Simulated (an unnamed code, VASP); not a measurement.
**AsN: VASP beside the unnamed code**

One calculation is typed for both programs; each brings its own data sets. How far apart do they land? The cell is invented: As first built, before any earlier steps moved the atoms (in the runner's words): it takes the AsP structure with some of its atoms replaced by other elements, volume scaled by an estimate. It may not be a known or stable phase. The cell is taken from a series of VASP runs on this material, whose earlier steps may have relaxed, scaled or displaced it; both programs get it as it stands. Other levels of theory on this material are compared in a session of their own. Valence electrons are named where the data sets of a main pair hold unlike numbers.

Method: plane waves, with VASP 6.6.1 beside it; band structure at PBE and band structure at PBE, spin-orbit coupling, in the unnamed code.

### Step 1. Starting point

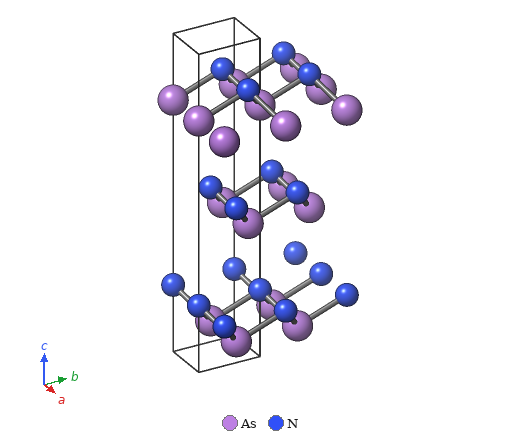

The cell as given, slightly off an axis (arsenic purple, nitrogen blue). 2×2×1 cells are drawn. This picture shows the conventional cell, with its axes. Bonds to atoms that aren't drawn are left out. Some periodic images of atoms are drawn too.

As a file:

```cif
data_structure
_symmetry_space_group_name_H-M 'R3m:H'
_symmetry_Int_Tables_number 160
_cell_length_a 3.0229
_cell_length_b 3.0229
_cell_length_c 11.1099
_cell_angle_alpha 90.000
_cell_angle_beta 90.000
_cell_angle_gamma 120.000
_cell_volume 87.92
loop_
_atom_site_label
_atom_site_type_symbol
_atom_site_symmetry_multiplicity
_atom_site_Wyckoff_symbol
_atom_site_fract_x
_atom_site_fract_y
_atom_site_fract_z
_atom_site_occupancy
As1 As 3 a 0.66667 0.33333 0.12375 1
N1 N 3 a 0.00000 0.00000 0.20958 1
```

### Step 2. The unnamed code: band structure, PBE

The unnamed code runs on its default PAW (the set named soft_2) files.

A single point gives forces, pressure and levels at one fixed geometry, so differences don't come from the geometry; what else differs is listed under the comparison.

File input.yaml:

```yaml
crystal:
  lattice:
    - [1.5114398648, 0.8726303735, 3.7032867518]
    - [-1.5114398648, 0.8726303735, 3.7032867518]
    - [0.0, -1.745260747, 3.7032867518]
  atoms:
    - { symbol: As, position: [0.2095845238, 0.2095845238, 0.2095845238] }
    - { symbol: "N", position: [0.7904154762, 0.7904154762, 0.7904154762] }
hamiltonian:
  xc: pbe
  pseudopotentials: { kind: paw }
kpoints:
  mp_grid: { grid: [5, 5, 5] }
  band_path:
    path:
      - [0.0, 0.0, 0.0]
      - [0.13333, 0.0, 0.0]
      - [0.3, 0.0, 0.0]
      - [0.46667, 0.0, 0.0]
      - [0.5, 0.04074, -0.04074]
      - [0.5, 0.10863, -0.10863]
      - [0.5, 0.17653, -0.17653]
      - [0.75681, 0.5, 0.24319]
      - [0.65804, 0.5, 0.34196]
      - [0.55926, 0.5, 0.44074]
      - [0.46667, 0.46667, 0.46667]
      - [0.3, 0.3, 0.3]
      - [0.13333, 0.13333, 0.13333]
      - [0.0, 0.0, 0.0]
      - [0.11728, 0.0, -0.11728]
      - [0.2111, 0.0, -0.2111]
      - [0.32839, 0.0, -0.32839]
      - [0.61853, 0.38147, 0.0]
      - [0.56914, 0.43086, 0.0]
      - [0.51975, 0.48025, 0.0]
      - [0.51975, 0.51975, 0.02716]
      - [0.56914, 0.56914, 0.09505]
      - [0.61853, 0.61853, 0.16295]
      - [0.63828, 0.63828, 0.22344]
      - [0.5889, 0.5889, 0.32221]
      - [0.53951, 0.53951, 0.42098]
      - [0.5, 0.0, 0.0]
      - [0.59877, 0.11728, 0.11728]
      - [0.69754, 0.23456, 0.23456]
      - [0.79632, 0.35184, 0.35184]
    npoints: 1
scf:
  occupations: { method: gaussian, width: 0.02 }
  n_extra_bands: 7
output:
  forces: true
  stress: true
  eigenvalues: true
```

The run is started by

```bash
> dft run input.yaml --threads 2 --pin off --max-ram 4608MiB --backend cpu --events-out ev --progress --plain --runs-dir out
```

Numbers of over 12 decimals in the logs are rounded to 6 here.

The log of the run:

```text
scf.n_extra_bands = 7 over 10 filled bands (N_el = 20.0): the run solves 17 bands
Engine: dft, x86_64-unknown-linux-gnu
Pseudopotentials: kind: paw
Pseudopotential: As, paw, valence charge 15, recommended cutoff 420 eV (normal), As.paw
Pseudopotential: N, paw, valence charge 5, recommended cutoff 420 eV (normal), N.paw
Functional definition: PBE
  parameter kappa = 0.804
  parameter beta = 0.066725
  exchange = pbe_x(kappa = kappa, mu = beta*pi^2/3)
  correlation = pbe_c(beta = beta)
Crystal: 2 atoms, lattice volume = 29.306 Å³
Basis set: ecut = 420 eV, 559 PW (Γ), exchange–correlation on 60×60×60 points (8 copies of the dense FFT grid, shifted against one another)
Bands: 17, of which v1, the nominal top of the filled ones, is band 10 counted from 1 (9 counted from 0)
Symmetry: 6 space group operations
Space group: R3m (ITA 160), of the structure as read, at distance tolerance 3.1e-5 Å
k-points: 19 of 125 (time reversal used)
Non-local potential: As, projectors of the file, l = 0: 2, l = 1: 2, l = 2: 3, l = 3: 1
Non-local potential: N, projectors of the file, l = 0: 2, l = 1: 2, l = 2: 1
PAW form: soft (Blöchl's): semilocal exchange-correlation on the pseudo side does not see the compensation charge
PAW one-centre angular grid: As, 590 points (default); XC on 64 Gauss nodes
PAW one-centre angular grid: N, 110 points (default); XC on 64 Gauss nodes
Initial density: superposition of atomic densities (neutral atoms: chi_scale 0, normalization atom), corrected by the library's trained network
Initial wavefunctions: pseudopotential atomic-orbital guess
Functional: x = pbe(κ = 0.804, μ = 0.219515), c = pbe(β = 0.066725)
SCF iter   1: F=—  HF=-5238.816144 eV  |F-HF|=—  |Δ(HF+E_count)|=         —  Δρ=4.24e-3  dr2=3.56e-3  ethr=1.77e-3  ⟨swp⟩=5.9  Hψ=1736  notcnv=0
preconditioner: auto → none  [insulator: Δε(μ)=0.235 eV  Ē_g=16.599 eV  σ=0.020 eV  W_gap=1.00  n_scr=8 (ndim 8)  ℏωp=21.7 eV  f_vac=0.016  D(μ)=0.00/eV (n_scr^D=0)  ε∞_Penn≈2.7]
SCF iter   2: F=—  HF=-5238.816050 eV  |F-HF|=—  |Δ(HF+E_count)|=   9.47e-5  Δρ=2.06e-3  dr2=9.94e-4  ethr=1.78e-5  ⟨swp⟩=2.1  Hψ=615  notcnv=0  defer=44
SCF iter   3: F=—  HF=-5238.816109 eV  |F-HF|=—  |Δ(HF+E_count)|=   5.91e-5  Δρ=1.33e-3  dr2=4.38e-4  ethr=4.97e-6  ⟨swp⟩=2.0  Hψ=431  notcnv=0  defer=44
SCF iter   4: F=—  HF=-5238.816106 eV  |F-HF|=—  |Δ(HF+E_count)|=   3.03e-6  Δρ=4.40e-4  dr2=2.12e-5  ethr=2.19e-6  ⟨swp⟩=1.8  Hψ=316  notcnv=0  defer=44
SCF iter   5: F=—  HF=-5238.816131 eV  |F-HF|=—  |Δ(HF+E_count)|=   2.50e-5  Δρ=8.03e-5  dr2=7.44e-7  ethr=1.06e-7  ⟨swp⟩=2.0  Hψ=363  notcnv=0  defer=44
SCF iter   6: F=-5238.816132 eV  HF=-5238.816132 eV  |F-HF|=6.21e-8  |Δ(HF+E_count)|=   1.31e-6  Δρ=1.51e-5  dr2=2.48e-8  ethr=5.00e-10  ⟨swp⟩=7.3  Hψ=1511  notcnv=0
SCF 1 converged in 6 iterations: F = -5238.816132 eV  dr2 = 2.48e-8
  greatest PAW one-centre occupation: 0.999 electrons in one spin orbital (limit 2), on the As atom at site 0 (counted from 0), in its partial waves of l = 2
NSCF: frozen V_eff on 30 k-points
SCF converged after 6 iterations
Free energy (F): -5238.816132 eV
Harris-Foulkes:  -5238.816132 eV  (|F-HF|=6.21e-8)
Internal energy: -5238.816132 eV  (E = F + TS)
E sigma→0 (E₀):  -5238.816132 eV
Fermi energy:    10.039272 eV
--- Per-component energies (eV) ---
  E_band       = -246.376009
  E_kinetic    = 229.974717
  E_local      = -1981.123567  (includes V_loc(G=0)·N_el)
  E_nonlocal   = -623.523388
  E_hartree    = 1034.647310
  E_xc         = -138.585671
  E_vxc        = -154.584757  (∫ρ·V_xc dr)
  E_paw        = -1961.817599  (= ΣΔE_a)
  E_vpaw       = 213.584857  (= ΣTr[D̂ρ^β])
  E_aug_tail   = 0.000096  (compensation charges beyond the density's cutoff)
  E_ewald      = -1798.388030
  E_smearing   = -0.000000  (= −TS)
  E_closure    = -0.000000  (closes the sum)
  Σ components = -5238.816132   (vs F -5238.816132, Δ=0.00e0)
--- Forces (eV/Å), atoms counted from 1 ---
  atom   1  As     0.00000000    -0.00000000    -0.14576553
  atom   2  N     -0.00000000    -0.00000000     0.14583176
  max |Σ_I F_I| component: 6.62e-5 eV/Å
--- Stress (GPa, compression-positive) ---
        0.165157      -0.000000      -0.000000
       -0.000000       0.165157      -0.000000
       -0.000000      -0.000000       2.566718
  P = ⅓ Tr σ = 0.9657 GPa (9.657 kbar)
--- Band table (eV; the first three rows and the last of 19) ---
  k-point 0: bands = [... 6 lower, 2.2282, 6.9140, 7.1131, 7.1131, 11.8413, 14.9649, 14.9649, 20.0090, ... 3 higher]
  k-point 1: bands = [... 6 lower, 1.6609, 5.1999, 6.4493, 7.6378, 12.2933, 14.1424, 15.2575, 18.5931, ... 3 higher]
  k-point 2: bands = [... 6 lower, -1.0533, 5.1593, 5.5973, 8.5373, 10.1415, 13.6809, 15.1086, 18.9422, ... 3 higher]
  k-point 18: bands = [... 6 lower, 0.4492, 4.2533, 6.3966, 9.9370, 12.0522, 14.2647, 15.1815, 20.8043, ... 3 higher]
```

Run time: 0.68 s. Hardware: 2 threads of Intel Xeon 6975P-C (Granite Rapids), shared host; peak memory 0.35 GiB.

### Step 3. VASP: band structure, PBE

The same cell, functional, mesh and smearing now go to VASP, with its own data sets.

Lines of VASP's logs that name or quote its potential files are left out.

File INCAR:

```
SYSTEM = AsN
PREC = Accurate
ENCUT = 520
EDIFF = 1E-06
NELM = 100
ISMEAR = 0
SIGMA = 0.02
LREAL = .FALSE.
ALGO = Normal
GGA = PE
NBANDS = 17
LORBIT = 11
LWAVE = .FALSE.
LCHARG = .FALSE.
KPAR = 4
```

File POSCAR:

```
AsN
1.0
    1.5114398648      0.8726303735      3.7032867518
   -1.5114398648      0.8726303735      3.7032867518
    0.0000000000     -1.7452607470      3.7032867518
As N
1 1
Direct
    0.2095845238      0.2095845238      0.2095845238
    0.7904154762      0.7904154762      0.7904154762
```

File KPOINTS:

```
Automatic mesh
0
Gamma
5 5 5
0 0 0
```

File KPOINTS_OPT:

```
Line mode
16
Line-mode
Reciprocal
  0.00000000   0.00000000   0.00000000 GAMMA
  0.50000000   0.00000000   0.00000000 L

  0.50000000   0.00000000   0.00000000 L
  0.50000000   0.20368311  -0.20368311 B1

  0.79631689   0.50000000   0.20368311 B
  0.50000000   0.50000000   0.50000000 Z

  0.50000000   0.50000000   0.50000000 Z
  0.00000000   0.00000000   0.00000000 GAMMA

  0.00000000   0.00000000   0.00000000 GAMMA
  0.35184155   0.00000000  -0.35184155 X

  0.64815845   0.35184155   0.00000000 Q
  0.50000000   0.50000000   0.00000000 F

  0.50000000   0.50000000   0.00000000 F
  0.64815845   0.64815845   0.20368311 P1

  0.64815845   0.64815845   0.20368311 P1
  0.50000000   0.50000000   0.50000000 Z

  0.50000000   0.00000000   0.00000000 L
  0.79631689   0.35184155   0.35184155 P
```

PAW data sets: As and N (PBE family, release 64).

The run is started by

```bash
> mpirun -np 4 vasp_std
```

The log of the run:

```text
[banner, memory and clock lines left out]
running    4 mpi-ranks, on    1 nodes
 distrk:  each k-point on    1 cores,    4 groups
 distr:  one band on    1 cores,    1 groups

 POSCAR found type information on POSCAR AsN
 POSCAR found :  2 types and       2 ions
 LDA part: xc-table for (Slater+PW92), standard interpolation
 POSCAR, INCAR and KPOINTS ok, starting setup
 FFT: planning ... GRIDC
 FFT: planning ... GRID_SOFT
 FFT: planning ... GRID
 WAVECAR not read
 entering main loop
       N       E                     dE             d eps       ncg     rms          rms(c)
DAV:   1     0.277904460296E+02    0.27790E+02   -0.45621E+03   646   0.514E+02
DAV:   2    -0.118381039257E+02   -0.39629E+02   -0.37533E+02   853   0.124E+02
DAV:   3    -0.132708349322E+02   -0.14327E+01   -0.14288E+01   781   0.211E+01
DAV:   4    -0.132753740107E+02   -0.45391E-02   -0.45389E-02   820   0.136E+00
DAV:   5    -0.132753877784E+02   -0.13768E-04   -0.13768E-04   822   0.676E-02    0.833E+00
DAV:   6    -0.118501369705E+02    0.14253E+01   -0.13647E+01   740   0.130E+01    0.376E+00
DAV:   7    -0.117254827894E+02    0.12465E+00   -0.10384E+00   689   0.441E+00    0.229E+00
DAV:   8    -0.117099563337E+02    0.15526E-01   -0.86112E-02   791   0.160E+00    0.320E-01
DAV:   9    -0.117089937841E+02    0.96255E-03   -0.54127E-03   729   0.350E-01    0.127E-01
DAV:  10    -0.117090968551E+02   -0.10307E-03   -0.61800E-04   789   0.125E-01    0.313E-02
DAV:  11    -0.117091324365E+02   -0.35581E-04   -0.49838E-05   769   0.414E-02    0.213E-02
DAV:  12    -0.117091360746E+02   -0.36381E-05   -0.46526E-06   766   0.111E-02    0.287E-03
DAV:  13    -0.117091361666E+02   -0.91999E-07   -0.31438E-07   578   0.303E-03
   1 F= -.11709136E+02 E0= -.11709136E+02  d E =-.597565E-11
 Start KPOINTS_OPT (optional k-point list driver)
k-point batch [1-19\144]
       N       E                     dE             ncg
DAV:   1     0.366505367575E+03   -0.43446E+04      646
DAV:   2    -0.370669742491E+03   -0.73718E+03      892
DAV:   3    -0.398426033227E+03   -0.27756E+02      770
DAV:   4    -0.398503811349E+03   -0.77778E-01      876
DAV:   5    -0.398503995983E+03   -0.18463E-03      766
DAV:   6    -0.398503996642E+03   -0.65933E-06      722
[...]
k-point batch [134-144\144]
       N       E                     dE             ncg
DAV:   1     0.277878056726E+04   -0.46841E+04      374
DAV:   2     0.235744660757E+04   -0.42133E+03      497
DAV:   3     0.234428801722E+04   -0.13159E+02      464
DAV:   4     0.234424970594E+04   -0.38311E-01      448
DAV:   5     0.234424960496E+04   -0.10098E-03      433
DAV:   6     0.234424960458E+04   -0.38497E-06      357
```

From OUTCAR (step 3):

```text
ion  position               nearest neighbor table
   1  0.210  0.210  0.210-   2 1.99   2 1.99   2 1.99
   2  0.790  0.790  0.790-   1 1.99   1 1.99   1 1.99

  LATTYP: Found a trigonal (rhomboedric) cell.
 ALAT       =     4.0939305074
 COS(alpha) =     0.7273968203

 Subroutine GETGRP returns: Found  6 space group operations
 (whereof  6 operations were pure point group operations)

The static configuration has the point symmetry C_3v.

 Found     19 irreducible k-points:

   k-points           NKPTS =     19   k-points in BZ     NKDIM =     19   number of bands    NBANDS=     17

   dimension x,y,z NGX =    30 NGY =   30 NGZ =   30
   dimension x,y,z NGXF=    60 NGYF=   60 NGZF=   60

   ENCUT  =  520.0 eV  38.22 Ry    6.18 a.u.   7.61  7.61  7.61*2*pi/ulx,y,z

   NELECT =      10.0000    total number of electrons

 k-points in reciprocal lattice and weights: Automatic mesh
   0.00000000  0.00000000  0.00000000       0.008
   0.20000000  0.00000000 -0.00000000       0.048
   0.40000000  0.00000000  0.00000000       0.048
   0.20000000  0.20000000 -0.00000000       0.048
   0.40000000  0.20000000  0.00000000       0.096
  -0.40000000  0.20000000 -0.00000000       0.096
  -0.20000000  0.20000000  0.00000000       0.048
   0.40000000  0.40000000  0.00000000       0.048
  -0.40000000  0.40000000  0.00000000       0.048
[...]
0.40000000  0.40000000  0.40000000       0.016
  -0.40000000  0.40000000  0.40000000       0.048

 average (electrostatic) potential at core
       1 -50.6784       2 -64.1889

 E-fermi :   5.4244

 k-point     1 :       0.0000    0.0000    0.0000
  band No.  band energies     occupation
      1     -13.4252      2.00000
      2      -2.3651      2.00000
      3       2.2980      2.00000
      4       2.4735      2.00000
      5       2.4735      2.00000
      6       7.1763      0.00000
      7      10.3334      0.00000
      8      10.3334      0.00000
      9      15.3578      0.00000
     10      18.1274      0.00000
    ...

 k-point     2 :       0.2000    0.0000   -0.0000
  band No.  band energies     occupation
      1     -12.7363      2.00000
      2      -2.9488      2.00000
      3       0.5686      2.00000
      4       1.8096      2.00000
      5       3.0254      2.00000
      6       7.6516      0.00000
      7       9.5041      0.00000
      8      10.6326      0.00000
      9      13.9210      0.00000
     10      16.3745      0.00000
    ...

 k-point     3 :       0.4000    0.0000    0.0000
  band No.  band energies     occupation
      1     -11.0012      2.00000
      2      -5.6885      2.00000
      3       0.5530      2.00000
      4       0.9577      2.00000
      5       3.9347      2.00000
      6       5.5102      0.00000
      7       9.0357      0.00000
      8      10.4862      0.00000
      9      14.2699      0.00000
     10      16.0432      0.00000
    ...

  Total        0.1613874      0.1613875      0.5427571      0.0000000     -0.0000000      0.0000000
  in kB        8.8230841      8.8230873     29.6726503      0.0000000     -0.0000000      0.0000000
  external PRESSURE =      15.7729405 kB  Pullay stress =       0.0000000 kB

  energy-cutoff  :      520.00
  volume of cell :       29.31
      direct lattice vectors                 reciprocal lattice vectors
     1.511439865  0.872630373  3.703286752     0.330810383  0.190993428  0.090010133
    -1.511439865  0.872630373  3.703286752    -0.330810383  0.190993428  0.090010133
     0.000000000 -1.745260747  3.703286752     0.000000000 -0.381986857  0.090010133

 POSITION                                       TOTAL-FORCE (eV/Angst)
 -----------------------------------------------------------------------------------
      0.00000      0.00000      2.32845         0.000000      0.000000     -0.039010
      0.00000      0.00000      8.78141         0.000000     -0.000000      0.039010
 -----------------------------------------------------------------------------------
    total drift:                               -0.000000      0.000010      0.000238

  FREE ENERGIE OF THE ION-ELECTRON SYSTEM (eV)
  ---------------------------------------------------
  free  energy   TOTEN  =       -11.7091361666 eV

  energy  without entropy=      -11.7091361666  energy(sigma->0) =      -11.70913617

 total charge
# of ion       s       p       d       tot
------------------------------------------
    1        1.309   1.272   0.112   2.693
    2        1.295   2.336   0.000   3.631
--------------------------------------------------
tot          2.604   3.608   0.112   6.324

[... 3 further parts left out ...]
```

Spin-orbit coupling is off here; it would split degenerate levels.

### Step 4. Differences

Known differences besides the potentials themselves: the data sets hold 20 valence electrons in the unnamed code (on its default PAW (the set named soft_2) files) and 10 in VASP; the cutoff is 420 eV in the unnamed code and 520 eV in VASP; VASP leaves aspherical gradient terms in its spheres out (LASPH is not set), the unnamed code keeps them. Total energies have different zeros and are not compared.

The two programs side by side:

```tsv
quantity	unnamed code	VASP	difference
pressure (GPa)	0.97	1.58	-0.61
pressure without the unnamed code's Pulay correction (GPa)	0.64	1.58	-0.94
```

Forces (eV/Å; atoms numbered as in POSCAR):

```tsv
atom	unnamed code x, y, z	VASP x, y, z
As1	0.000, 0.000, -0.146	0.000, 0.000, -0.039
N2	0.000, 0.000, 0.146	0.000, 0.000, 0.039
```

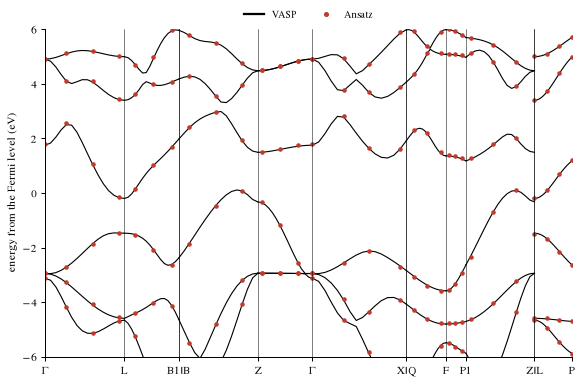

Bands from VASP (lines) and levels from the unnamed code (dots). Dots without a line are higher empty bands that the VASP plot leaves out.

The forces differ by 62 meV/Å r.m.s., where the r.m.s. force is 0.084 eV/Å in the unnamed code and 0.023 eV/Å in VASP: the atoms lie near their places of rest in VASP, so a percentage would say little (all taken over all components). Levels from 3 eV below to 2 eV above the Fermi level differ by 22 meV r.m.s. and 50 meV at most; each VASP level is matched to the nearest of the unnamed code, which flatters the figure a little. Our record labels this cell a metal in VASP alone; each run is judged by its own test, so with a small gap or wide smearing the label says little about the levels. The unnamed code's pressure holds a Pulay correction of 0.33 GPa; VASP's holds none.

### Step 5. Further runs

Further runs change the set-up of one program: the unnamed code's method, potentials or start, or VASP's data sets, cutoff or form of LDA. The table gives the unnamed code less VASP for each quantity, since a change that brings one quantity closer may part another.

```tsv
run	r.m.s. force difference (meV/Å)	pressure (GPa)	pressure without the unnamed code's Pulay correction (GPa)
as above	62	-0.61	-0.94
The unnamed code's larger PAW set (cutoff 900 eV)	67	-0.64	-0.75
norm-conserving potentials (cutoff 1240 eV)	75	-0.45
```

Wall times of the further runs, in the table's order: the unnamed code 2.2 s and the unnamed code 1.8 s, on 2 threads of Intel Xeon 6975P-C (Granite Rapids), shared host.

[end of part 1 of 2]

[Lines on the potential files, build, host, timing and source positions are cut from VASP's logs without a mark.]

[Logs are printed without paths, hosts, clocks, repeated set-up lines and the standing remarks that a program may print on its own settings, such as how far it seeks lower states.]

[Hosts, paths, dates, database ids (printed as entryN), source tags and the programs' standing remarks are cut or masked in the printed files.]
